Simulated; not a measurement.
**AlFH4OSi: one molecule under many settings**

How do the results and run time of AlFH4OSi respond when the settings are drawn wide?

The runs use an electronic-structure code, Gaussian basis; the settings change from run to run.

**1. The molecule**

An earlier PBE0-D4 in a triple-zeta def2 set relaxation fixed the geometry.

SMILES `[OH][Al]([F])[SiH3]`, 8 atoms, charge 0, spin multiplicity 1.

Atoms are counted from 1 here; the program's logs count them from 0.

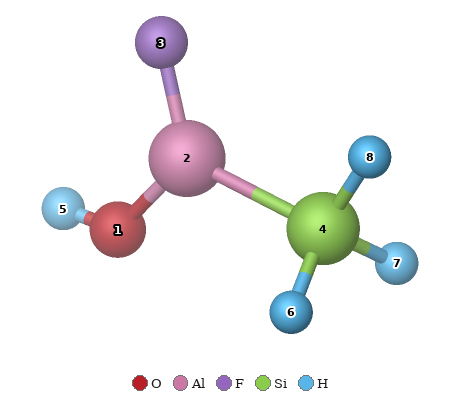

The structure; oxygen red, aluminium pink, fluorine purple, silicon green, hydrogen blue; atoms are numbered from 1 in the order of the file.

**2. B2PLYP/aug-pcseg-2**

This run has a grid of angular degree 47.

Contents of in.yaml:

```yaml
crystal:
  periodic: [false, false, false]
  atoms:
    - {symbol: O, position_ang: [1.567473, 1.468908, -0.513535]}
    - {symbol: Al, position_ang: [0.881127, 0.245408, 0.421768]}
    - {symbol: F, position_ang: [1.679910, -0.296431, 1.762629]}
    - {symbol: Si, position_ang: [-1.264547, -0.693542, -0.233959]}
    - {symbol: H, position_ang: [2.405722, 1.894081, -0.338621]}
    - {symbol: H, position_ang: [-2.275352, 0.387200, -0.393975]}
    - {symbol: H, position_ang: [-1.137650, -1.400650, -1.538039]}
    - {symbol: H, position_ang: [-1.764482, -1.662273, 0.777732]}
basis:
  gaussian: {orbitals: aug-pcseg-2, final_grid: {core_spheres: 20, valence_spheres: 16, degree: 47}}
hamiltonian: {xc: {name: B2PLYP}}
```

Run with:

```sh
$ dft run in.yaml --threads 2 --pin off --events-out ev --progress --plain --max-ram 4352MiB
```

Output:

```text
Functional definition: B2PLYP
  name "B2PLYP"
  cite "Grimme, J. Chem. Phys. 124, 034108 (2006) doi:10.1063/1.2148954"
  cite "Becke, Phys. Rev. A 38, 3098 (1988) doi:10.1103/PhysRevA.38.3098"
  cite "Lee, Yang & Parr, Phys. Rev. B 37, 785 (1988) doi:10.1103/PhysRevB.37.785"
  parameter a = 0.53
  parameter c = 0.27
  exchange = (1 - a)*b88_x + a*exact_x
  correlation = (1 - c)*lyp_c + c*(mp2_os + mp2_ss)
1789 factors; integrals over basis functions are off by at most 8.2e-4 eV
mean field evaluation 1: about -19288.4932 eV, gradient 6.2e1 eV
mean field evaluation 2: about -19288.5459 eV, gradient 6.2e1 eV
mean field evaluation 4: about -19294.7192 eV, gradient 4.2e0 eV
mean field evaluation 8: about -19294.7630 eV, gradient 3.5e-1 eV
mean field evaluation 16: about -19294.7633 eV, gradient 2.7e-5 eV
mean field -19294.76331984 eV, -709.0694735438 hartree, gradient 1.1e-6 eV, S^2 0.000000; 0 other end points of the search recorded, 0 dependent functions left out
12 core orbitals not correlated: weight in the atoms' cores, before any rotation towards them, 1.000 or more for the frozen orbitals, at most 0.000 for the correlated occupied ones
reference -19294.76353190 eV, -709.0694813367 hartree; 12, 12 occupied and 260, 260 virtual orbitals, 1789 factors
second order -22.56498249 eV of doubles, -0.00000000 eV of singles
Total energy: -19300.85607717 eV, -709.2933782458 hartree
```

It took 24 s on 2 threads of Arm Neoverse V1, shared host; peak memory 1 GiB.

**3. B3LYP5/aug-cc-pVDZ**

This run has charge +1, multiplicity 2.

Edit in.yaml of step 2 so:

```diff
@@ -12,3 +12,5 @@
 basis:
-  gaussian: {orbitals: aug-pcseg-2, final_grid: {core_spheres: 20, valence_spheres: 16, degree: 47}}
-hamiltonian: {xc: {name: B2PLYP}}
+  gaussian: {orbitals: aug-cc-pVDZ}
+total_charge: 1
+magnetization: {spin_polarized: true, initial_magnetization: 1}
+hamiltonian: {xc: {name: B3LYP5}}
```

Same command.

Output (excerpt; [...] marks lines left out):

```text
Functional definition: B3LYP5
  name "B3LYP5"
  cite "Stephens, Devlin, Chabalowski & Frisch, J. Phys. Chem. 98, 11623 (1994) doi:10.1021/j100096a001"
  cite "Becke, Phys. Rev. A 38, 3098 (1988) doi:10.1103/PhysRevA.38.3098"
  cite "Lee, Yang & Parr, Phys. Rev. B 37, 785 (1988) doi:10.1103/PhysRevB.37.785"
  cite "Vosko, Wilk & Nusair, Can. J. Phys. 58, 1200 (1980) doi:10.1139/p80-159"
[...]
1291 factors; their error is unknown
[...]
mean field -19293.36548392 eV, -709.0181040211 hartree, gradient 3.2e-6 eV, S^2 0.752787; 6 other end points of the search recorded, 0 dependent functions left out
reference -19293.36577250 eV, -709.0181146262 hartree; 24, 23 occupied and 112, 113 virtual orbitals, 1291 factors
Total energy: -19293.36577250 eV, -709.0181146262 hartree
```

Wall time 18 s (2 threads of Arm Neoverse V1, shared host); peak memory 0.51 GiB.

⟨S²⟩ 0.753.

**4. PBE-QIDH/cc-pVTZ**

This run has charge +1, multiplicity 2, a grid of angular degree 11.

Edit in.yaml of step 3 so:

```diff
@@ -12,5 +12,6 @@
 basis:
-  gaussian: {orbitals: aug-cc-pVDZ}
+  gaussian: {orbitals: cc-pVTZ, final_grid: {core_spheres: 5, valence_spheres: 4, degree: 11}}
 total_charge: 1
 magnetization: {spin_polarized: true, initial_magnetization: 1}
-hamiltonian: {xc: {name: B3LYP5}}
+hamiltonian: {xc: {name: PBE-QIDH}}
+output: {forces: true}
```

Launched as before.

Output (excerpt; [...] marks lines left out):

```text
Functional definition: PBE-QIDH
  name "PBE-QIDH"
  cite "Brémond, Sancho-García, Pérez-Jiménez & Adamo, J. Chem. Phys. 141, 031101 (2014) doi:10.1063/1.4890314"
  cite "Perdew, Burke & Ernzerhof, Phys. Rev. Lett. 77, 3865 (1996) doi:10.1103/PhysRevLett.77.3865"
[...]
1094 factors; integrals over basis functions are off by at most 9.3e-4 eV
[...]
mean field -19275.62705445 eV, -708.3662287619 hartree, gradient 1.5e-6 eV, S^2 0.754969; 2 other end points of the search recorded, 0 dependent functions left out
12 core orbitals not correlated: weight in the atoms' cores, before any rotation towards them, 1.000 or more for the frozen orbitals, at most 0.000 for the correlated occupied ones
reference -19275.62706859 eV, -708.3662292813 hartree; 12, 11 occupied and 160, 161 virtual orbitals, 1094 factors
second order -20.52331496 eV of doubles, -0.00000000 eV of singles
[...]
Total energy: -19282.46817357 eV, -708.6176352524 hartree
Atom 0 at     1.567473     1.468908    -0.513535 Å, force    -1.186986    -0.914779     0.133566 eV/Å
Atom 1 at     0.881127     0.245408     0.421768 Å, force     3.895255     1.865373     0.968971 eV/Å
Atom 2 at     1.679910    -0.296431     1.762629 Å, force    -1.072488    -0.187702    -0.667137 eV/Å
Atom 3 at    -1.264547    -0.693542    -0.233959 Å, force    -3.950910    -1.731462    -1.187627 eV/Å
Atom 4 at     2.405722     1.894081    -0.338621 Å, force     0.023867    -0.029117     0.052179 eV/Å
Atom 5 at    -2.275352     0.387200    -0.393975 Å, force     0.696750     0.502071     0.252033 eV/Å
Atom 6 at    -1.137650    -1.400650    -1.538039 Å, force     0.854159     0.257400     0.095895 eV/Å
Atom 7 at    -1.764482    -1.662273     0.777732 Å, force     0.740354     0.238216     0.352121 eV/Å
Dipole moment:    -0.773542    -0.240164    -0.355338 e Å
```

It took 21 s on 2 threads of Arm Neoverse V1, shared host; peak memory 0.87 GiB.

Largest force 4.474 eV/Å, ⟨S²⟩ 0.755.

**5. B2GP-PLYP/STO-3G**

This run has a grid of angular degree 47.

Edit in.yaml of step 4 so:

```diff
@@ -12,6 +12,3 @@
 basis:
-  gaussian: {orbitals: cc-pVTZ, final_grid: {core_spheres: 5, valence_spheres: 4, degree: 11}}
-total_charge: 1
-magnetization: {spin_polarized: true, initial_magnetization: 1}
-hamiltonian: {xc: {name: PBE-QIDH}}
-output: {forces: true}
+  gaussian: {orbitals: STO-3G, final_grid: {core_spheres: 20, valence_spheres: 16, degree: 47}}
+hamiltonian: {xc: {name: B2GP-PLYP}}
```

Launched as before.

Output (excerpt; [...] marks lines left out):

```text
Functional definition: B2GP-PLYP
  name "B2GP-PLYP"
  cite "Karton, Tarnopolsky, Lamère, Schatz & Martin, J. Phys. Chem. A 112, 12868 (2008) doi:10.1021/jp801805p"
  cite "Becke, Phys. Rev. A 38, 3098 (1988) doi:10.1103/PhysRevA.38.3098"
  cite "Lee, Yang & Parr, Phys. Rev. B 37, 785 (1988) doi:10.1103/PhysRevB.37.785"
[...]
382 factors; integrals over basis functions are off by at most 6.8e-5 eV
[...]
mean field -19047.79560935 eV, -699.9935775841 hartree, gradient 3.2e-6 eV, S^2 0.000000; 0 other end points of the search recorded, 0 dependent functions left out
12 core orbitals not correlated: weight in the atoms' cores, before any rotation towards them, 1.000 or more for the frozen orbitals, at most 0.000 for the correlated occupied ones
reference -19047.79570574 eV, -699.9935811262 hartree; 12, 12 occupied and 8, 8 virtual orbitals, 382 factors
second order -4.04725047 eV of doubles, -0.00000000 eV of singles
Total energy: -19049.25271591 eV, -700.0471252624 hartree
```

Wall time 1.4 s (2 threads of Arm Neoverse V1, shared host).

**6. wB97X-V/cc-pVDZ**

This run has atoms shaken by 0.03 Å.

Contents of in.yaml:

```yaml
crystal:
  periodic: [false, false, false]
  atoms:
    - {symbol: O, position_ang: [1.571757, 1.474478, -0.508094]}
    - {symbol: Al, position_ang: [0.907909, 0.277561, 0.432273]}
    - {symbol: F, position_ang: [1.649467, -0.258002, 1.829298]}
    - {symbol: Si, position_ang: [-1.276527, -0.653557, -0.230290]}
    - {symbol: H, position_ang: [2.385151, 1.874054, -0.276864]}
    - {symbol: H, position_ang: [-2.297035, 0.335167, -0.363988]}
    - {symbol: H, position_ang: [-1.138214, -1.377244, -1.542774]}
    - {symbol: H, position_ang: [-1.692208, -1.667908, 0.783672]}
basis:
  gaussian: {orbitals: cc-pVDZ}
hamiltonian: {xc: {name: wB97X-V}}
```

Same command.

Output (excerpt; [...] marks lines left out):

```text
Functional definition: wB97X-V
  name "wB97X-V"
  cite "Mardirossian & Head-Gordon, Phys. Chem. Chem. Phys. 16, 9904 (2014) doi:10.1039/C3CP54374A"
  cite "Becke, J. Chem. Phys. 107, 8554 (1997) doi:10.1063/1.475007"
  cite "Vydrov & Van Voorhis, J. Chem. Phys. 133, 244103 (2010) doi:10.1063/1.3521275"
[...]
      + integral(e_c_pw_opposite_spin*poly(b97_u_opposite, cos0, cos1)) + vv10(b, c)
791 factors; integrals over basis functions are off by at most 1.0e-3 eV
256 factors; integrals over basis functions are off by at most 9.6e-6 eV
[...]
mean field -19302.72142789 eV, -709.3619286204 hartree, gradient 2.6e-5 eV, S^2 0.000000; 0 other end points of the search recorded, 0 dependent functions left out
reference -19302.72142563 eV, -709.3619285376 hartree; 24, 24 occupied and 60, 60 virtual orbitals, 791 factors
Total energy: -19302.72142563 eV, -709.3619285376 hartree
```

Wall time 6 s (2 threads of Arm Neoverse V1, shared host).

**7. B3LYP/def2-TZVPD**

This run has a point charge of -1.00 e beside it, D3(BJ) dispersion.

Contents of in.yaml:

```yaml
crystal:
  periodic: [false, false, false]
  atoms:
    - {symbol: O, position_ang: [1.567473, 1.468908, -0.513535]}
    - {symbol: Al, position_ang: [0.881127, 0.245408, 0.421768]}
    - {symbol: F, position_ang: [1.679910, -0.296431, 1.762629]}
    - {symbol: Si, position_ang: [-1.264547, -0.693542, -0.233959]}
    - {symbol: H, position_ang: [2.405722, 1.894081, -0.338621]}
    - {symbol: H, position_ang: [-2.275352, 0.387200, -0.393975]}
    - {symbol: H, position_ang: [-1.137650, -1.400650, -1.538039]}
    - {symbol: H, position_ang: [-1.764482, -1.662273, 0.777732]}
basis:
  gaussian: {orbitals: def2-TZVPD, point_charges: [{charge: -1.00, position_ang: [5.753, 0.583, -0.539]}]}
hamiltonian: {xc: {name: B3LYP}, dispersion: d3bj}
```

Same command.

Output:

```text
Functional definition: B3LYP
  name "B3LYP"
  cite "Stephens, Devlin, Chabalowski & Frisch, J. Phys. Chem. 98, 11623 (1994) doi:10.1021/j100096a001"
  cite "Becke, Phys. Rev. A 38, 3098 (1988) doi:10.1103/PhysRevA.38.3098"
  cite "Lee, Yang & Parr, Phys. Rev. B 37, 785 (1988) doi:10.1103/PhysRevB.37.785"
  cite "Vosko, Wilk & Nusair, Can. J. Phys. 58, 1200 (1980) doi:10.1139/p80-159"
  parameter a0 = 0.2
  parameter ax = 0.72
  parameter ac = 0.81
  exchange = (1 - a0 - ax)*slater_x + ax*b88_x + a0*exact_x
  correlation = (1 - ac)*vwn_rpa_c + ac*lyp_c
1154 factors; their error is unknown
mean field evaluation 1: about -19302.8510 eV, gradient 7.4e1 eV
mean field evaluation 2: about -19267.5302 eV, gradient 1.5e2 eV
mean field evaluation 4: about -19311.2280 eV, gradient 1.4e1 eV
mean field evaluation 8: about -19311.5072 eV, gradient 2.1e-1 eV
mean field -19311.50726168 eV, -709.6848020570 hartree, gradient 7.5e-5 eV, S^2 0.000000; 0 other end points of the search recorded, 0 dependent functions left out
reference -19311.50757316 eV, -709.6848135038 hartree; 24, 24 occupied and 178, 178 virtual orbitals, 1154 factors
Total energy: -19311.74897826 eV, -709.6936849775 hartree
```

Wall time 3.9 s (2 threads of Arm Neoverse V1, shared host).

**8. BCCD(T)/def2-SVP**

This run has correlated electrons set to outside_noble_gas.

Edit in.yaml of step 7 so:

```diff
@@ -12,3 +12,4 @@
 basis:
-  gaussian: {orbitals: def2-TZVPD, point_charges: [{charge: -1.00, position_ang: [5.753, 0.583, -0.539]}]}
-hamiltonian: {xc: {name: B3LYP}, dispersion: d3bj}
+  gaussian: {orbitals: def2-SVP}
+hamiltonian: {xc: {name: HF}}
+correlation: {method: bccd_t, electrons: outside_noble_gas}
```

The command is unchanged.

Output (excerpt; [...] marks lines left out):

```text
Functional definition: HF
  name "HF"
  cite "Fock, Z. Phys. 61, 126 (1930) doi:10.1007/BF01340294"
  parent pbe
[...]
788 factors; integrals over basis functions are off by at most 1.0e-3 eV
[...]
mean field -19246.66453000 eV, -707.3018756199 hartree, gradient 1.6e-6 eV, S^2 0.000000; 0 other end points of the search recorded, 0 dependent functions left out
12 core orbitals not correlated: weight in the atoms' cores, before any rotation towards them, 1.000 or more for the frozen orbitals, at most 0.000 for the correlated occupied ones
reference -19246.66453000 eV, -707.3018756199 hartree; 12, 12 occupied and 60, 60 virtual orbitals, 788 factors
second order -14.57766306 eV of doubles, -0.00000000 eV of singles
cycle   1  -15.04567985 eV  change   -4.7e-1 eV  update   9.9e-2
[...]
cycle   9  -15.50641545 eV  change   -1.3e-5 eV  update   1.8e-5
perturbative correction -0.32736016 eV, -0.0120302639 hartree
Total energy: -19262.49830561 eV, -707.8837561408 hartree
```

It took 2.9 s on 2 threads of Arm Neoverse V1, shared host.

**9. SPW92/cc-pVTZ**

Options: relativity set to none.

Edit in.yaml of step 8 so:

```diff
@@ -12,4 +12,3 @@
 basis:
-  gaussian: {orbitals: def2-SVP}
-hamiltonian: {xc: {name: HF}}
-correlation: {method: bccd_t, electrons: outside_noble_gas}
+  gaussian: {orbitals: cc-pVTZ}
+hamiltonian: {xc: {name: SPW92}, pseudopotentials: {relativity: none}}
```

Same command.

Output:

```text
Functional definition: SPW92
  name "SPW92"
  cite "Dirac, Proc. Camb. Phil. Soc. 26, 376 (1930) doi:10.1017/S0305004100016108"
  cite "Slater, Phys. Rev. 81, 385 (1951) doi:10.1103/PhysRev.81.385"
  cite "Perdew & Wang, Phys. Rev. B 45, 13244 (1992) doi:10.1103/PhysRevB.45.13244"
  exchange = slater_x
  correlation = pw_c
1101 factors; their error is unknown
mean field evaluation 1: about -19206.9987 eV, gradient 7.7e1 eV
mean field evaluation 2: about -19135.2798 eV, gradient 1.9e2 eV
mean field evaluation 4: about -19215.7809 eV, gradient 2.6e1 eV
mean field evaluation 8: about -19216.6677 eV, gradient 8.4e-2 eV
mean field -19216.62791017 eV, -706.1980502007 hartree, gradient 8.2e-5 eV, S^2 0.000000; 0 other end points of the search recorded, 0 dependent functions left out
reference -19216.62795724 eV, -706.1980519304 hartree; 24, 24 occupied and 160, 160 virtual orbitals, 1101 factors
Total energy: -19216.62795724 eV, -706.1980519304 hartree
```

Run time: 1.1 s. Hardware: 2 threads of Arm Neoverse V1, shared host.

**10. r2SCANh/cc-pVDZ**

Options: a grid of angular degree 11, D4 dispersion.

Edit in.yaml of step 9 so:

```diff
@@ -12,3 +12,3 @@
 basis:
-  gaussian: {orbitals: cc-pVTZ}
-hamiltonian: {xc: {name: SPW92}, pseudopotentials: {relativity: none}}
+  gaussian: {orbitals: cc-pVDZ, final_grid: {core_spheres: 5, valence_spheres: 4, degree: 11}}
+hamiltonian: {xc: {name: r2SCANh}, dispersion: d4}
```

Launched as before.

Output (excerpt; [...] marks lines left out):

```text
Functional definition: r2SCANh
  name "r2SCANh"
  cite "Bursch, Neugebauer, Ehlert & Grimme, J. Chem. Phys. 156, 134105 (2022) doi:10.1063/5.0086040"
  cite "Furness, Kaplan, Ning, Perdew & Sun, J. Phys. Chem. Lett. 11, 8208 (2020) doi:10.1021/acs.jpclett.0c02405"
  cite "Furness, Kaplan, Ning, Perdew & Sun, J. Phys. Chem. Lett. 11, 9248 (2020) doi:10.1021/acs.jpclett.0c03077"
  parent r2scan
[...]
791 factors; integrals over basis functions are off by at most 1.2e-3 eV
[...]
mean field -19302.93328173 eV, -709.3697141054 hartree, gradient 2.9e-5 eV, S^2 0.000000; 0 other end points of the search recorded, 0 dependent functions left out
reference -19302.93329481 eV, -709.3697145863 hartree; 24, 24 occupied and 60, 60 virtual orbitals, 791 factors
Total energy: -19302.96811701 eV, -709.3709942784 hartree
```

It took 1.3 s on 2 threads of Arm Neoverse V1, shared host.

**11. The runs in one table**

```csv
level,charge,multiplicity,geometry,functions,energy (eV),time
B2PLYP/aug-pcseg-2,0,1,relaxed,284,-19300.856,24 s
B3LYP5/aug-cc-pVDZ,1,2,relaxed,136,-19293.366,18 s
PBE-QIDH/cc-pVTZ,1,2,relaxed,184,-19282.468,21 s
B2GP-PLYP/STO-3G,0,1,relaxed,32,-19049.253,1.4 s
wB97X-V/cc-pVDZ,0,1,shaken,84,-19302.721,6 s
B3LYP/def2-TZVPD,0,1,"relaxed, point charge",202,-19311.749,3.9 s
BCCD(T)/def2-SVP,0,1,relaxed,84,-19262.498,2.9 s
SPW92/cc-pVTZ,0,1,relaxed,184,-19216.628,1.1 s
r2SCANh/cc-pVDZ,0,1,relaxed,84,-19302.968,1.3 s
```

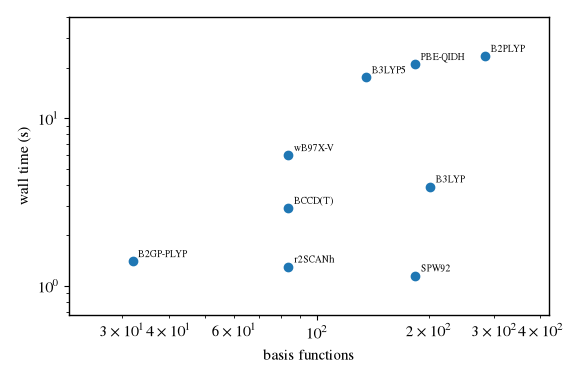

Wall time against the number of basis functions (shared host).

**12. Summary of results**

| quantity | value |
| --- | --- |
| runs | 9 |
| quickest | SPW92/cc-pVTZ, 1.1 s |
| slowest | B2PLYP/aug-pcseg-2, 24 s |
| spread of total energies, same state and geometry | 253.7 eV |

B2PLYP/aug-pcseg-2 took 20 times as long as SPW92/cc-pVTZ. The jobs differ in tasks and options as well as level. Total energies at one charge and spin differ by 254 eV between levels, so only differences within one level mean anything.
